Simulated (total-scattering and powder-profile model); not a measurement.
# Lines and peaks in the powder pattern of RhSi

RhSi, cubic, space group P2₁3 (No. 198), with a = 4.686 Å (computed by DFT). The scan is simulated, not measured: kinematic lines for Mo Kα₁ and Kα₂ radiation, an instrument's peak width, crystallites of 200 nm and a microstrain of 0.02 %, a background and counting noise; each point is the mean of five steps.

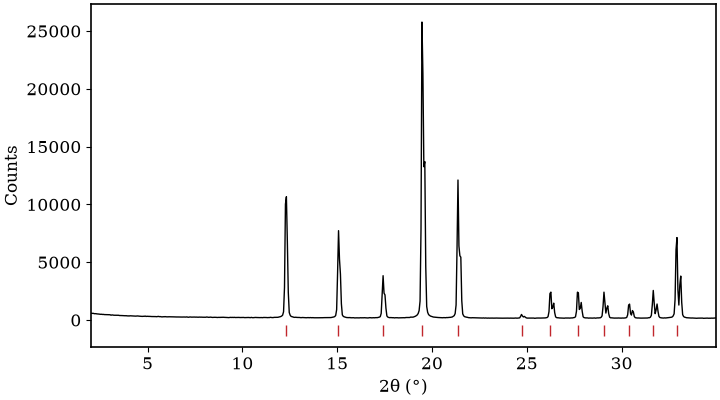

The ticks mark the lines that reach 0.4 % of the strongest; all 11 that reach 3 % of the strongest form maxima of their own. The highest peak, at 19.49°, is (210) with d = 2.096 Å. Kα₂ sets a second peak of half the height beside each line, 0.20° higher for (312) at 32.9°, where the two part.
